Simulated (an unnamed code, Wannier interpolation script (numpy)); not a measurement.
# VRu: Hall response at cheaper and tighter settings, part 3 of 3

Cheaper and tighter settings are run for VRu. Which results move, and what do they cost?

unnamed code; PBE, plane waves, spinors with spin–orbit coupling; Wannier interpolation.

So far, spin Hall conductivity: step 4 (sums over the zone) -66; step 7 (Berry-phase sums) 185.

### Step 10. Interpolation on dense meshes

Level of this step: Wannier interpolation of PBE plane-wave DFT on spinors with spin-orbit coupling, norm-conserving fully relativistic potentials; rigid bands, intrinsic parts; majority spin along the axis (Wannier interpolation script (numpy)).

The script again builds its own model from the overlaps and sums it.

berry.in

```
seed = w
model = projections
fermi_energy = 20.76561
temperature = 100
threads = 2
electrons = 13
moments = -0.000 -0.000 0.539  0.000 0.000 0.004
meshes = 18 18 18  36 36 36  54 54 54
reduce_mesh = true
outer_window = 12.66 64.49
frozen_window = 12.66 24.77
subspace_iterations = 15
spread_steps = 150
start = atomic
broadening = 0.2
plane = -0.5 -0.5 -0.0  1 0 0  0 1 0
plane_points = 61
node_window = 0.2
node_mesh = 14
tight_binding_limit = true
bands_file = bands.tsv
path = 0 0 0  0 0.5 0  0.5 0.5 0  0 0 0  0 0 0.5  0 0.5 0.5
check_window = 1.5
```

Launch:

```
$ python berry.py berry.in
```

Output:

```text
Wannier interpolation of Berry-phase quantities

 bands 87, functions 36, k-points 216 (6 6 6), neighbours 6
 states in the outer window: 64 to 70; frozen: 20 to 24
 subspace: Omega_I = 28.0642 A^2 after 15 iterations; least singular value of the projections 3.46e-02; spread descent 49 steps; share on the trial orbitals 0.9891
 total spread 45.3662 A^2
   n      centre (A)                     spread (A^2)
   1    1.4720    1.4720    1.5630     1.5555
   2    1.4720    1.4720    1.5630     1.5590
   3    1.4720    1.4720    1.5630     1.9801
   4    1.4720    1.4720    1.5630     1.9915
   5    1.4720    1.4720    1.5630     1.9497
   6    1.4720    1.4720    1.5630     1.9754
[...]
sums are averaged over 16 operations of the point group (8 with time reversal)
 Fermi level of the model for 13 electrons at 100 K: 20.7685 eV (+3 meV from the typed one)

 bands on the path within 1.5 eV of the Fermi level: miss against the run's own, r.m.s. 1.9 meV, largest 13 meV (1212 levels)
 model ready after 32 s

 anomalous Hall conductivity at the Fermi level (S/cm)
   mesh            T = 0: yz          zx          xy    |  T: yz          zx          xy       seconds   points summed
   18   18   18          0.0         0.0      -799.2  |         0.0         0.0      -678.8       8.9      5832
   36   36   36          0.0         0.0      -488.0  |         0.0         0.0      -574.6      12.7      8640
   54   54   54          0.0         0.0      -640.4  |         0.0         0.0     -1061.4      23.8     16200
 mesh 18 18 18: spin Hall z:xy x:yz y:zx     344.4    -468.8     115.3; orbital    5426.5    5054.4    4122.8; Nernst   0.000   0.000   3.249
 mesh 36 36 36: spin Hall z:xy x:yz y:zx     323.7    -361.8     136.6; orbital    5522.1    5067.0    3964.4; Nernst   0.000   0.000   3.090
 mesh 54 54 54: spin Hall z:xy x:yz y:zx     381.8    -249.4     111.2; orbital    5513.7    5087.7    4047.9; Nernst   0.000   0.000   7.773
 without the off-diagonal position elements, mesh 36 36 36, at T:         0.0         0.0      -573.6
 largest part removed by the averaging on the shifted mesh 18 18 18 (noise of model and mesh): ahc 74, shc 166, ohc 281

 at the Fermi level, T = 100 K: states below 13.000, density of states 3.339 /eV a cell
 anomalous Nernst conductivity yz zx xy (A/(m K)):     0.000     0.000     7.773
 plasma energies xx yy zz (eV):    6.292    6.292    5.360
 spin moment of the model (muB):    0.000    0.000    0.631
 orbital moment about the atoms (muB):   0.0000   0.0000  -0.0064
 spin Hall conductivity ((hbar/e) S/cm); rows current, columns field
   x         0.0        0.0        0.0
             0.0        0.0     -249.4
             0.0     -111.2        0.0
   y         0.0        0.0      249.4
             0.0        0.0        0.0
           111.2        0.0        0.0
   z         0.0      381.8        0.0
          -381.8        0.0        0.0
             0.0        0.0        0.0
 orbital (atom-centred) Hall conductivity ((hbar/e) S/cm); rows current, columns field
   x         0.0        0.0        0.0
             0.0        0.0     5087.7
             0.0    -4047.9        0.0
   y         0.0        0.0    -5087.7
             0.0        0.0        0.0
          4047.9        0.0        0.0
   z         0.0     5513.7        0.0
         -5513.7        0.0        0.0
             0.0        0.0        0.0
[...]
curvature map on 61 x 61 points: largest |Omega| x y z (A^2)        0.0        0.0      435.8

 touching points of neighbouring bands within 0.2 eV: 40 found (12 s; the search isn't exhaustive)
    k (fractional)              lower band  E-EF (eV)  Chern number
  -0.2048  -0.4203   0.0000       14       0.070 line or unresolved
  -0.4203  -0.2048   0.0000       14       0.070 line or unresolved
  -0.3389   0.0000  -0.3195       14       0.106 line or unresolved
   0.0000  -0.3389  -0.3195       14       0.106 line or unresolved
   0.0000   0.3308   0.3090       14       0.082 line or unresolved
   0.3308   0.0000   0.3090       14       0.082 line or unresolved
  -0.1388   0.2186   0.5000       13      -0.128 line or unresolved
   0.2186  -0.1388   0.5000       13      -0.128 line or unresolved
  -0.1864  -0.5000  -0.1603       13      -0.164 line or unresolved
   0.5000  -0.1864  -0.1603       13      -0.164 line or unresolved
   0.1880   0.4336   0.0000       14      -0.029 line or unresolved
   0.4336   0.1880   0.0000       14      -0.029 line or unresolved
  -0.3389   0.0000   0.3195       14       0.106 line or unresolved
   0.0000  -0.3389   0.3195       14       0.106 line or unresolved
  -0.1976   0.4291   0.1504       13      -0.071 line or unresolved
   0.4292  -0.1976   0.1504       13      -0.071 line or unresolved
   0.1614   0.0000  -0.2570       14       0.068       +1
   0.0000   0.1614  -0.2570       14       0.068       +1
  -0.2105  -0.1921  -0.5000       13       0.052 line or unresolved
   0.4414  -0.1073  -0.0371       16       0.188 line or unresolved
  -0.1073   0.4414  -0.0371       16       0.188 line or unresolved
  -0.4291  -0.1976   0.1504       13      -0.071 line or unresolved
  -0.1976  -0.4292   0.1504       13      -0.071 line or unresolved
  -0.3530   0.1843   0.0000       14       0.026 line or unresolved
   0.1843  -0.3530   0.0000       14       0.026 line or unresolved
  -0.0045   0.0672  -0.5000       16       0.158 line or unresolved
   0.0672  -0.0045   0.5000       16       0.158 line or unresolved
  -0.1976  -0.4292  -0.1504       13      -0.071 line or unresolved
  -0.4291  -0.1976  -0.1504       13      -0.071 line or unresolved
   0.1232   0.1232   0.1161       13       0.176 line or unresolved
  -0.3308   0.0000   0.3090       14       0.082 line or unresolved
   0.0000  -0.3308   0.3090       14       0.082 line or unresolved
   0.2227   0.1010   0.5000       15       0.136 line or unresolved
   0.1010   0.2227  -0.5000       15       0.136 line or unresolved
   0.2922   0.1436  -0.0490       15       0.143 line or unresolved
   0.1436   0.2922  -0.0492       15       0.143 line or unresolved
  -0.1770   0.3542   0.0000       14      -0.008 line or unresolved
   0.3542  -0.1770   0.0000       14      -0.008 line or unresolved
  -0.1232  -0.1232  -0.1161       13       0.176 line or unresolved
   0.2184   0.1409   0.5000       13      -0.121 line or unresolved

 done after 106 s
```

Run time: 1.8 min. Hardware: 2 threads of Arm Neoverse V1, shared host; peak memory 0.77 GiB.

The model follows the run's bands within 1.5 eV of the Fermi energy to 1.9 meV r.m.s. and 13 meV at worst, inside the 50 and 400 meV that were set as limits.

On the meshes from coarse to fine the Hall conductivity along the spin axis at 100 K reads -679, -575 and -1061 S/cm. The last step changes it by about 46 %, so the sum is not converged.

On the meshes from coarse to fine the spin Hall component z:xy at 100 K reads 344, 324 and 382 (hbar/e) S/cm. The last step changes it by about 15 %, so the sum is not converged.

### Step 11. The runs together

```csv
run,spin Hall conductivity ((hbar/e) S/cm),"miss along the path near the Fermi energy, r.m.s. (eV)",core-minutes
"800 eV, SCF 6×6×6, Wannier 4×4×4",-66,0.0352,6.9
"910 eV, SCF 7×7×7, Wannier 5×5×5",185,0.0174,13
"1140 eV, SCF 9×9×9, Wannier 6×6×6",382,0.00192,25
```

The runs together, line z:xy. Table of spin Hall conductivity, z:xy by shift of the Fermi energy, zero at the neutral filling; values in (hbar/e) S/cm:

```csv
shift of the Fermi energy (eV),"800 eV, SCF 6×6×6, Wannier 4×4×4","910 eV, SCF 7×7×7, Wannier 5×5×5","1140 eV, SCF 9×9×9, Wannier 6×6×6"
-1.4,34.4,25.5,18.6
-1.2,-14.3,20.1,32.2
-1.0,-45.8,-30.3,-50.6
-0.8,-48.6,-35.1,-37.8
-0.6,-49.4,-31.7,-39.4
-0.4,-43.7,-21,-7.6
-0.2,18.7,-14.8,0.6
0.0,-65.6,185,382
0.2,280,240,114
0.4,197,107,167
0.6,543,352,196
0.8,280,841,781
1.0,581,598,795
1.2,623,444,476
1.4,64.8,90.6,164
```

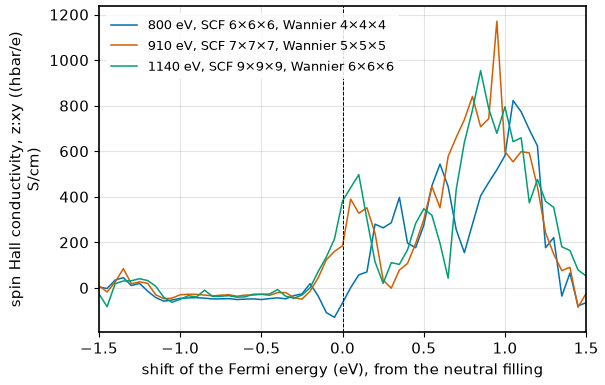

Spin Hall conductivity, z:xy, plotted against shift of the Fermi energy.

### Step 12. Summary of results

* spin Hall conductivity z:xy, 800 eV, SCF 6×6×6, Wannier 4×4×4: -66 (hbar/e) S/cm, in doubt
* spin Hall conductivity z:xy, 910 eV, SCF 7×7×7, Wannier 5×5×5: 185 (hbar/e) S/cm, in doubt
* spin Hall conductivity z:xy, 1140 eV, SCF 9×9×9, Wannier 6×6×6: 382 (hbar/e) S/cm, in doubt

**Reading.** From the first to the last of the runs compared the spin Hall conductivity goes from -66 to 382 (hbar/e) S/cm, at 3.6 times the cost; the last two still differ by 197, so even the tightest is not shown to be converged. In doubt for 800 eV, SCF 6×6×6, Wannier 4×4×4: the spin Hall value (not converged in the mesh; on the coarsest mesh the averaging over the point group removed a part that isn't small against it). In doubt for 910 eV, SCF 7×7×7, Wannier 5×5×5: the Hall value (not converged in the mesh; on the coarsest mesh the averaging over the point group removed a part that isn't small against it) and the spin Hall value (not converged in the mesh; on the coarsest mesh the averaging over the point group removed a part that isn't small against it). In doubt for 1140 eV, SCF 9×9×9, Wannier 6×6×6: the Hall value (not converged in the mesh) and the spin Hall value (not converged in the mesh). The key l_leaves_out is set in some of the runs alone, so the orbital Hall values in their logs rest on different operators. Some of the Wannier steps also ran the program's own minimisation, which adds to their cost and isn't used in the sums. Even the last cutoff lies under the one recommended for the potentials. The runs did not all end in the same magnetic state: non-magnetic (800 eV, SCF 6×6×6, Wannier 4×4×4), weakly magnetic (910 eV, SCF 7×7×7, Wannier 5×5×5) and weakly magnetic (1140 eV, SCF 9×9×9, Wannier 6×6×6). Only the intrinsic part is computed; wherever there are carriers, scattering adds side-jump and skew parts of either sign.

[Logs and program files are shortened in this print: banners, set-up blocks, solver, clock and traceback lines can be left out without a mark of their own.]

[Logs are printed without paths, hosts, clocks, repeated set-up lines and the standing remarks that a program may print on its own settings, such as how far it seeks lower states.]

[Hosts, paths, dates, database ids (printed as entryN), source tags and the programs' standing remarks are cut or masked in the printed files.]

[Where a cell is said to come from a database of computed structures, the database is the Materials Project.]

[Lattice constants of own cells that a recipe calls measured were typed without a cited source.]
